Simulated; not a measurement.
## Y_In in In2O3 (R-3c), charge 0

One charge state (0) of a substitutional impurity in In2O3 (R-3c), run in a cell of 80 host atoms with 1 In taken out and 1 Y put in.

Main program and level: unnamed code; plane-wave PAW DFT, r2SCAN; relaxation and single points of a defect supercell.

**1. Starting point**

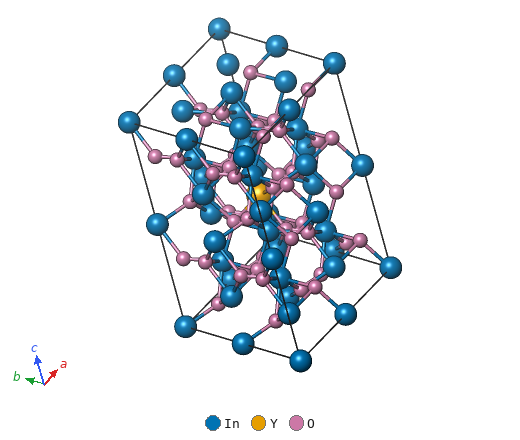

The starting structure, seen slightly off an axis (indium blue, yttrium orange, oxygen pink). Bonds to atoms that aren't drawn are left out. Some periodic images of atoms are drawn too.

The cell holds 80 atoms: 31 In, 1 Y and 48 O. Cell: a = 11.607 Å, b = 11.607 Å, c = 11.607 Å, α = 56.7°, β = 56.7°, γ = 56.7°. It derives from In2O3 (space group R-3c). Nearest the centre at fractional (0.429, 0.429, 0.429): Y2 at 0.00 Å, O50 at 2.13 Å, O28 at 2.13 Å, O19 at 2.13 Å, O27 at 2.26 Å, O16 at 2.26 Å, O45 at 2.26 Å, In1 at 3.12 Å.

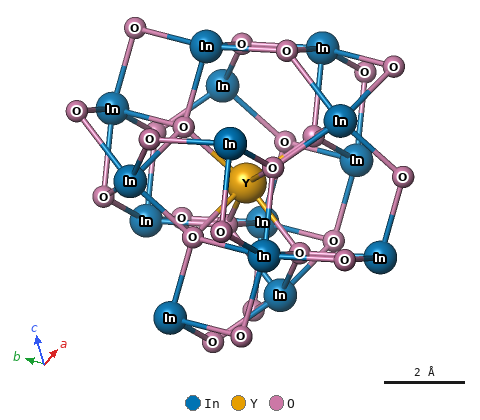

The atoms within 5 Å of the centre.

As a file:

```xyz
80
Lattice="5.5087 3.1804 9.7090 -5.5087 3.1804 9.7090 0.0000 -6.3609 9.7090" Properties=species:S:1:pos:R:3 pbc="T T T"
In    0.0000    0.0000    9.3634
Y     0.0000    0.0000   12.4819
In    0.0000    0.0000    5.2001
In    0.0000    0.0000    2.0816
O    -1.9374   -0.1753    6.0681
O     0.8169    1.7655    6.0681
O     1.1205   -1.5902    6.0681
O     1.9374    0.1753    8.4954
O    -1.1205    1.5902    8.4954
O    -0.8169   -1.7655    8.4954
In    0.0000   -3.1804   14.2179
In    0.0000   -3.1804   17.3364
In    0.0000   -3.1804   10.0546
In    0.0000   -3.1804    6.9361
O    -1.9374   -3.3557   10.9226
O     0.8169   -1.4149   10.9226
O     1.1205   -4.7707   10.9226
O     1.9374   -3.0052   13.3499
O    -1.1205   -1.5902   13.3499
O    -0.8169   -4.9460   13.3499
In   -2.7543    1.5902   14.2179
In   -2.7543    1.5902   17.3364
In   -2.7543    1.5902   10.0546
In   -2.7543    1.5902    6.9361
O    -4.6918    1.4149   10.9226
O    -1.9374    3.3557   10.9226
O    -1.6338    0.0000   10.9226
O    -0.8169    1.7655   13.3499
O    -3.8749    3.1804   13.3499
O    -3.5713   -0.1753   13.3499
In   -2.7543   -1.5902   19.0724
In   -2.7543   -1.5902   22.1909
In   -2.7543   -1.5902   14.9091
In   -2.7543   -1.5902   11.7906
O    -4.6918   -1.7655   15.7771
O    -1.9374    0.1753   15.7771
O    -1.6338   -3.1804   15.7771
O    -0.8169   -1.4149   18.2044
O    -3.8749    0.0000   18.2044
O    -3.5713   -3.3557   18.2044
In    2.7543    1.5902   14.2179
In    2.7543    1.5902   17.3364
In    2.7543    1.5902   10.0546
In    2.7543    1.5902    6.9361
O     0.8169    1.4149   10.9226
O     3.5713    3.3557   10.9226
O     3.8749    0.0000   10.9226
O     4.6918    1.7655   13.3499
O     1.6338    3.1804   13.3499
O     1.9374   -0.1753   13.3499
In    2.7543   -1.5902   19.0724
In    2.7543   -1.5902   22.1909
In    2.7543   -1.5902   14.9091
In    2.7543   -1.5902   11.7906
O     0.8169   -1.7655   15.7771
O     3.5713    0.1753   15.7771
O     3.8749   -3.1804   15.7771
O     4.6918   -1.4149   18.2044
O     1.6338    0.0000   18.2044
O     1.9374   -3.3557   18.2044
In    0.0000    3.1804   19.0724
In    0.0000    3.1804   22.1909
In    0.0000    3.1804   14.9091
In    0.0000    3.1804   11.7906
O    -1.9374    3.0052   15.7771
O     0.8169    4.9460   15.7771
O     1.1205    1.5902   15.7771
O     1.9374    3.3557   18.2044
O    -1.1205    4.7707   18.2044
O    -0.8169    1.4149   18.2044
In    0.0000    0.0000   23.9269
In    0.0000    0.0000   27.0454
In    0.0000    0.0000   19.7636
In    0.0000    0.0000   16.6451
O    -1.9374   -0.1753   20.6316
O     0.8169    1.7655   20.6316
O     1.1205   -1.5902   20.6316
O     1.9374    0.1753   23.0589
O    -1.1205    1.5902   23.0589
O    -0.8169   -1.7655   23.0589
```

Known beforehand: the electronic dielectric constant, (5.22, 5.22, 4.98), and the static one, (12.14, 12.14, 15.15), computed on the host (DFPT, PBEsol, on the r2SCAN cell), and a cell off the functional's own equilibrium shifts the ionic part.

The cell's shortest repeat is 11.0 Å.

**2. Relaxation, r2SCAN**

Random displacements of about 0.05 Å break the site symmetry at the start, so that the relaxation can reach a distorted minimum if there is one. Forces are taken at one point at (¼, ¼, ¼).

q0.relax/input.yaml

```yaml
crystal:
  lattice:
    - [2.75434774, 1.59022343, 4.85449674]
    - [-2.75434774, 1.59022343, 4.85449674]
    - [0.0, -3.1804468, 4.85449676]
  atoms:
    - { symbol: In, position: [0.64293421, 0.64293421, 0.64293421] }
    - { symbol: In, position: [0.85706579, 0.85706579, 0.85706579] }
    - { symbol: In, position: [0.35706579, 0.35706579, 0.35706579] }
    - { symbol: In, position: [0.14293421, 0.14293421, 0.14293421] }
    - { symbol: O, position: [0.04658888, 0.75, 0.45341112] }
    - { symbol: O, position: [0.75, 0.45341112, 0.04658888] }
    - { symbol: O, position: [0.45341112, 0.04658888, 0.75] }
    - { symbol: O, position: [0.95341112, 0.25, 0.54658888] }
    - { symbol: O, position: [0.54658888, 0.95341112, 0.25] }
    - { symbol: O, position: [0.25, 0.54658888, 0.95341112] }
  supercell: [2, 2, 2]
  defects: [{ substitution: { at: 1, symbol: "Y" } }]
basis:
  ecutwfc: 500
  xc_grid: 2
hamiltonian:
  xc: r2scan
  pseudopotentials: { kind: paw, paw: { folder: soft_1 } }
kpoints:
  mp_grid: { grid: [1, 1, 1], shift: [0.25, 0.25, 0.25] }
scf:
  occupations: { method: fixed }
  max_iter: 60
output:
  forces: true
  charged_corrections:
    epsilon: [5.22, 5.22, 4.98]
    static_epsilon: [12.14, 12.14, 15.15]
relax:
  f_tol: 0.02
  max_steps: 80
  random_displacement: { amplitude: 0.05, seed: 3823 }
checkpoint:
  write: "../q0.relax.run"
  compress: false
  write_wavefunctions: true
  write_every: 100000
```

Launch:

```sh
$ dft run input.yaml --threads 4 --pin off --max-ram 15073MiB --backend cpu --events-out ev --progress --plain --runs-dir out
```

Numbers of over 12 decimals in the logs are rounded to 6 here.

The program printed:

```text
[... repeated set-up lines and file paths are left out, and long positions are rounded to six places ...]
Engine: dft, aarch64-unknown-linux-gnu
Pseudopotentials: kind: paw
Pseudopotential: In, paw, valence charge 13, recommended cutoff 500 eV (meta_gga), soft_1/In.paw
Pseudopotential: Y, paw, valence charge 11, recommended cutoff 500 eV (meta_gga), soft_1/Y.paw
Pseudopotential: O, paw, valence charge 6, recommended cutoff 500 eV (meta_gga), soft_1/O.paw
Functional definition: r2SCAN
  parameter k0 = 0.174
  parameter k1 = 0.065
  parameter a1 = 4.9479
  exchange = r2scan_x(k0 = k0, k1 = k1, a1 = a1)
  correlation = r2scan_c
Crystal: 80 atoms, lattice volume = 1020.616 Å³
Basis set: ecut = 500 eV, 25859 PW (Γ), exchange–correlation on 180×180×180 points (8 copies of the dense FFT grid, shifted against one another)
Bands: 431, of which v1, the nominal top of the filled ones, is band 351 counted from 1 (350 counted from 0)
Symmetry: 1 space group operations
k-points: 1
Non-local potential: In, projectors of the file, l = 0: 2, l = 1: 2, l = 2: 2, l = 3: 1
Non-local potential: Y, projectors of the file, l = 0: 3, l = 1: 2, l = 2: 2, l = 3: 1
Non-local potential: O, projectors of the file, l = 0: 2, l = 1: 2, l = 2: 1
PAW form: soft (Blöchl's): semilocal exchange-correlation on the pseudo side does not see the compensation charge
PAW frozen core: In, regenerated for the run's functional (the file was generated under x = pbe(κ = 0.804, μ = 0.219515), c = pbe(β = 0.066725))
PAW frozen core: Y, regenerated for the run's functional (the file was generated under x = pbe(κ = 0.804, μ = 0.219515), c = pbe(β = 0.066725))
PAW frozen core: O, regenerated for the run's functional (the file was generated under x = pbe(κ = 0.804, μ = 0.219515), c = pbe(β = 0.066725))
PAW one-centre angular grid: In, 590 points (default); XC on 160 Gauss nodes
PAW one-centre angular grid: Y, 590 points (default); XC on 160 Gauss nodes
PAW one-centre angular grid: O, 302 points (default); XC on 160 Gauss nodes
Initial density: superposition of atomic densities (chi_scale 0.1, normalization cell, long waves kept (reshape's long-wave potential 0.11 eV rms))
Initial wavefunctions: pseudopotential atomic-orbital guess
Functional: x = r2scan, c = r2scan; τ floored in thin density (d = 2e-4 eV/Å³)
SCF iter   1: F=—  HF=-205150.168874 eV  |F-HF|=—  |Δ(HF+E_count)|=         —  Δρ=7.38e-2  dr2=4.37e1  dr2_τ=3.98e0  ethr=3.10e-3  ⟨swp⟩=4.0  Hψ=1239  notcnv=0  defer=78
preconditioner: auto → Resta (q_TF=auto, 2.563 Å⁻¹)  ε∞=4.0  [insulator: Δε(μ)=2.247 eV  Ē_g=17.665 eV  n_scr=294 (ndim 8)  ℏωp=30.8 eV  f_vac=0.000  ε∞_Penn≈4.0]
SCF iter   2: F=—  HF=-205144.827644 eV  |F-HF|=—  |Δ(HF+E_count)|=    5.34e0  Δρ=3.86e-2  dr2=1.09e1  dr2_τ=5.08e-1  ethr=3.10e-3  ⟨swp⟩=2.0  Hψ=823  notcnv=0  defer=76
SCF iter   3: F=—  HF=-205144.209015 eV  |F-HF|=—  |Δ(HF+E_count)|=   6.19e-1  Δρ=8.34e-3  dr2=8.60e-1  dr2_τ=8.66e-2  ethr=1.55e-3  ⟨swp⟩=3.0  Hψ=714  notcnv=0  defer=78
SCF iter   4: F=—  HF=-205144.136654 eV  |F-HF|=—  |Δ(HF+E_count)|=   7.24e-2  Δρ=3.66e-3  dr2=9.73e-2  dr2_τ=1.29e-2  ethr=1.23e-4  ⟨swp⟩=2.0  Hψ=806  notcnv=0  defer=78
SCF iter   5: F=—  HF=-205144.145338 eV  |F-HF|=—  |Δ(HF+E_count)|=   8.68e-3  Δρ=1.20e-3  dr2=1.25e-2  dr2_τ=1.08e-3  ethr=1.39e-5  ⟨swp⟩=2.0  Hψ=712  notcnv=0  defer=78
SCF iter   6: F=—  HF=-205144.147288 eV  |F-HF|=—  |Δ(HF+E_count)|=   1.95e-3  Δρ=7.71e-4  dr2=5.03e-3  dr2_τ=5.80e-4  ethr=1.79e-6  ⟨swp⟩=2.0  Hψ=712  notcnv=0  defer=78
SCF iter   7: F=—  HF=-205144.147942 eV  |F-HF|=—  |Δ(HF+E_count)|=   6.54e-4  Δρ=1.15e-4  dr2=1.30e-4  dr2_τ=1.10e-5  ethr=7.17e-7  ⟨swp⟩=2.0  Hψ=706  notcnv=0  defer=78
SCF iter   8: F=—  HF=-205144.148007 eV  |F-HF|=—  |Δ(HF+E_count)|=   6.49e-5  Δρ=7.20e-5  dr2=4.49e-5  dr2_τ=4.60e-6  ethr=1.85e-8  ⟨swp⟩=2.0  Hψ=710  notcnv=0  defer=78
SCF iter   9: F=-205144.148000 eV  HF=-205144.148001 eV  |F-HF|=3.04e-7  |Δ(HF+E_count)|=   6.58e-6  Δρ=1.84e-5  dr2=3.38e-6  dr2_τ=2.82e-7  ethr=1.42e-9  ⟨swp⟩=2.0  Hψ=1482  notcnv=0
SCF 1 converged in 9 iterations: F = -205144.148000 eV  dr2 = 3.38e-6
  greatest PAW one-centre occupation: 0.997 electrons in one spin orbital (limit 2), on the Y atom at site 1 (counted from 0), in its partial waves of l = 0
relax step   1: F+E_penalty+E_count = -205144.14800028 eV  Δ(F+E_penalty+E_count) = +0.000e0 eV  max|allowed force component| = 1.497e0 eV/Å  Δτ_max = 0.0000 Å  (9 SCF iters, dr2 threshold 1.00e-5 eV, accepted)
[... the SCF cycles and remarks between the steps are left out from here to the last step ...]
relax step   2: F+E_penalty+E_count = -205145.39901843 eV  Δ(F+E_penalty+E_count) = -1.251e0 eV  max|allowed force component| = 5.121e-1 eV/Å  Δτ_max = 0.1463 Å  (7 SCF iters, dr2 threshold 1.00e-4 eV, accepted)
relax step   3: F+E_penalty+E_count = -205145.70871736 eV  Δ(F+E_penalty+E_count) = -3.097e-1 eV  max|allowed force component| = 9.529e-2 eV/Å  Δτ_max = 0.0583 Å  (7 SCF iters, dr2 threshold 1.64e-5 eV, accepted)
relax step   4: F+E_penalty+E_count = -205145.71156598 eV  Δ(F+E_penalty+E_count) = -2.849e-3 eV  max|allowed force component| = 2.299e-2 eV/Å  Δτ_max = 0.0084 Å  (6 SCF iters, dr2 threshold 5.67e-7 eV, accepted)
SCF iter   1: F=—  HF=-205145.709967 eV  |F-HF|=—  |Δ(HF+E_count)|=         —  Δρ=1.12e-4  dr2=8.84e-5  dr2_τ=6.55e-4  ethr=1.17e-7  ⟨swp⟩=4.0  Hψ=966  notcnv=0  defer=78
SCF iter   2: F=—  HF=-205145.711637 eV  |F-HF|=—  |Δ(HF+E_count)|=   1.67e-3  Δρ=4.56e-5  dr2=1.20e-5  dr2_τ=1.43e-6  ethr=1.26e-8  ⟨swp⟩=2.0  Hψ=819  notcnv=0  defer=71
SCF iter   3: F=—  HF=-205145.711638 eV  |F-HF|=—  |Δ(HF+E_count)|=   6.53e-7  Δρ=1.49e-5  dr2=1.73e-6  dr2_τ=2.32e-7  ethr=1.71e-9  ⟨swp⟩=2.0  Hψ=711  notcnv=0  defer=71
SCF iter   4: F=—  HF=-205145.711638 eV  |F-HF|=—  |Δ(HF+E_count)|=   5.60e-7  Δρ=6.62e-6  dr2=3.76e-7  dr2_τ=4.61e-8  ethr=2.47e-10  ⟨swp⟩=2.0  Hψ=711  notcnv=0  defer=71
SCF iter   5: F=-205145.711638 eV  HF=-205145.711638 eV  |F-HF|=5.15e-9  |Δ(HF+E_count)|=   2.89e-8  Δρ=1.44e-6  dr2=2.82e-8  dr2_τ=1.78e-9  ethr=1.42e-11  ⟨swp⟩=4.0  Hψ=1279  notcnv=0
SCF 5 converged in 5 iterations: F = -205145.711638 eV  dr2 = 2.82e-8
relax step   5: F+E_penalty+E_count = -205145.71163845 eV  Δ(F+E_penalty+E_count) = -7.247e-5 eV  max|allowed force component| = 2.067e-3 eV/Å  Δτ_max = 0.0019 Å  (5 SCF iters, accepted)
NSCF: frozen V_eff on 1 k-points
the band table was solved once a step of the walk had ended and its energy, with any forces and stress, was formed, with the checks that follow a solve (1702 applications of the Hamiltonian). They found nothing against the state; [...]
iter 1 solved again at ethr=4.07e-12 eV; its pass at ethr=3.10e-3 eV (dr2=2.86e-8 eV) is discarded
SCF iter   1: F=—  HF=-205145.711638 eV  |F-HF|=—  |Δ(HF+E_count)|=         —  Δρ=1.44e-6  dr2=2.81e-8  dr2_τ=1.78e-9  ethr=4.07e-12  ⟨swp⟩=2.0  Hψ=1546  notcnv=0
SCF iter   2: F=-205145.711638 eV  HF=-205145.711638 eV  |F-HF|=1.16e-9  |Δ(HF+E_count)|=  5.82e-11  Δρ=8.13e-7  dr2=9.39e-9  dr2_τ=4.04e-10  ethr=4.01e-12  ⟨swp⟩=3.0  Hψ=950  notcnv=0
SCF 6 converged in 2 iterations: F = -205145.711638 eV  dr2 = 9.39e-9
NSCF: frozen V_eff on 1 k-points
the band table was solved once a step of the walk had ended and its energy, with any forces and stress, was formed, with the checks that follow a solve (1200 applications of the Hamiltonian). They found nothing against the state; [...]
SCF converged after 2 iterations
Free energy (F): -205145.711638 eV
Harris-Foulkes:  -205145.711638 eV  (|F-HF|=1.16e-9)
Internal energy: -205145.711638 eV  (E = F + TS)
E sigma→0 (E₀):  -205145.711638 eV
Fermi energy:    8.489484 eV
--- Per-component energies (eV) ---
  E_band       = -275.641255
  E_kinetic    = 15313.341725
  E_local      = -44806.856899  (includes V_loc(G=0)·N_el)
  E_nonlocal   = 12757.813190
  E_hartree    = 17630.725815
  E_xc         = -7611.600439
  E_vxc        = -7992.315986  (∫ρ·V_xc dr)
  E_paw        = -142211.335750  (= ΣΔE_a)
  E_vpaw       = -11321.712829  (= ΣTr[D̂ρ^β])
  E_aug_tail   = 0.009628  (compensation charges beyond the density's cutoff)
  E_vtau       = 512.627528  (kinetic-family band-sum trace: ∫τ·v_τ [+ j·A + Jᵃ·Aᵃ] dr)
  E_ewald      = -56246.053819
  E_core_change = 28.244910  (= ΣΔE_core)
  E_smearing   = -0.000000  (= −TS)
  E_closure    = -0.000000  (closes the sum)
  Σ components = -205145.711638   (vs F -205145.711638, Δ=0.00e0)
--- Forces (eV/Å), atoms counted from 1 ---
  atom   1  In    -0.00000152     0.00002796    -0.00195422
  atom   2  Y      0.00000508    -0.00000275     0.00199805
  [... 13 atoms left out ...]
  atom  16  O     -0.00001956    -0.00037448     0.00051659
  [... 2 atoms left out ...]
  atom  19  O      0.00066897     0.00106123    -0.00117135
  [... 7 atoms left out ...]
  atom  27  O     -0.00028278     0.00023524     0.00046816
  atom  28  O      0.00040476    -0.00082517    -0.00094961
  [... 5 atoms left out ...]
  atom  34  In     0.00043195     0.00032039     0.00018744
  [... 10 atoms left out ...]
  atom  45  O      0.00025736     0.00016373     0.00034696
  [... 4 atoms left out ...]
  atom  50  O     -0.00113708     0.00007612    -0.00102133
  [... 13 atoms left out ...]
  atom  64  In     0.00000572    -0.00066607     0.00012624
  [... 16 atoms left out ...]
  max |Σ_I F_I| component: 1.01e-3 eV/Å
--- Band table (eV) ---
  k-point 0: bands = ["-32.0850", "-12.0685", "-12.0685", "-11.9656", [... 423 left out ...] "19.5955", "19.6387", "19.6764", "19.8117"]
--- Relaxed structure (5 steps of the walk, 5 accepted, 0 SCFs on fresh bases) ---
  F+E_penalty+E_count = -205145.71163845 eV   max|allowed force component| = 2.067e-3 eV/Å
  atoms:
    - { symbol: In, position: [0.321591, 0.320478, 0.321109] }
    - { symbol: Y, position: [0.430825, 0.429709, 0.430348] }
    [... 13 atoms left out ...]
    - { symbol: O, position: [0.376836, 0.222009, 0.523299] }
    [... 2 atoms left out ...]
    - { symbol: O, position: [0.267200, 0.476503, 0.633052] }
    [... 7 atoms left out ...]
    - { symbol: O, position: [0.223127, 0.522666, 0.376352] }
    - { symbol: O, position: [0.477620, 0.632412, 0.266725] }
    [... 5 atoms left out ...]
    - { symbol: In, position: [0.068755, 0.571374, 0.573239] }
    [... 10 atoms left out ...]
    - { symbol: O, position: [0.523782, 0.375720, 0.222646] }
    [... 4 atoms left out ...]
    - { symbol: O, position: [0.633533, 0.266087, 0.477133] }
    [... 13 atoms left out ...]
    - { symbol: In, position: [0.572487, 0.572609, 0.068275] }
    [... 16 atoms left out ...]
```

Wall time 4.6 min (4 threads of Arm Neoverse V1, shared host); peak memory 3.7 GiB; 17 min of CPU time.

Relaxation path:

```csv
step,energy less that of the first step (eV),largest force component (eV/Å)
1,0.0000,1.4966
2,-1.2510,0.5121
3,-1.5607,0.0953
4,-1.5636,0.0230
5,-1.5636,0.0021
```

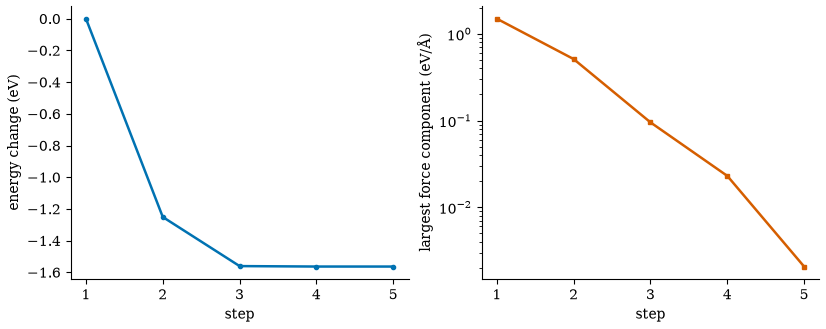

Energy and largest force along the relaxation.

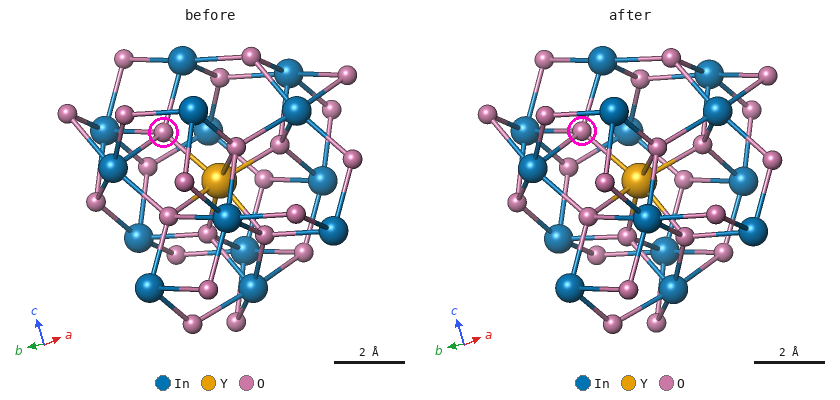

Before and after: the atoms that start within 5 Å of the centre. O19, which moves most, is ringed if it is among them.

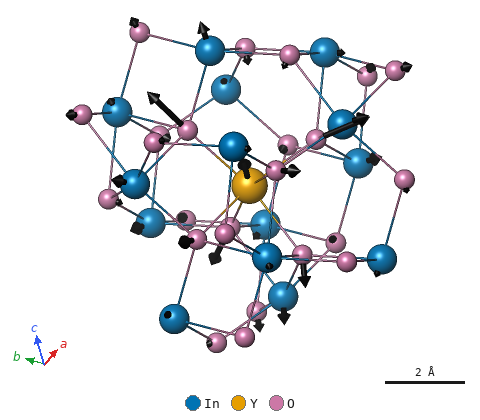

Displacements in the relaxation from the typed sites near the centre, exaggerated, the mean shift taken out; the longest in the cell stands for 0.08 Å.

The atoms that moved most (Å, from the sites as typed, ahead of the random displacement, the mean shift of all atoms taken out):

```csv
atom,dx,dy,dz,length
O19,-0.039,-0.071,0.019,0.083
O50,0.081,0.002,0.019,0.083
O28,-0.042,0.069,0.019,0.083
Y2,0.000,0.000,0.053,0.053
O16,0.030,-0.009,-0.026,0.041
O27,-0.022,-0.021,-0.026,0.041
O45,-0.007,0.030,-0.026,0.041
In41,0.024,0.012,0.016,0.031
```

The largest force component ends at 0.0021 eV/Å, within the tolerance of 0.02 eV/Å. The energy fell by 1.56 eV, counted from the randomly displaced start.

Neighbours of Y2 at the end:

```csv
atom,distance (Å)
O28,2.190
O50,2.190
O19,2.190
O45,2.330
O16,2.330
O27,2.330
In1,3.182
In34,3.295
In54,3.295
In64,3.295
```

[end of part 1 of 2]

[Logs are printed without paths, hosts, clocks, repeated set-up lines and the standing remarks that a program may print on its own settings, such as how far it seeks lower states.]

[Hosts, paths, dates, database ids (printed as entryN), source tags and the programs' standing remarks are cut or masked in the printed files.]

[A defect's name tells the site on which it was built; relaxed atoms can leave that site.]

[For some hosts the program warned that the k-mesh of the response run may be too coarse for force constants and the static dielectric constant; such warnings are not shown here.]
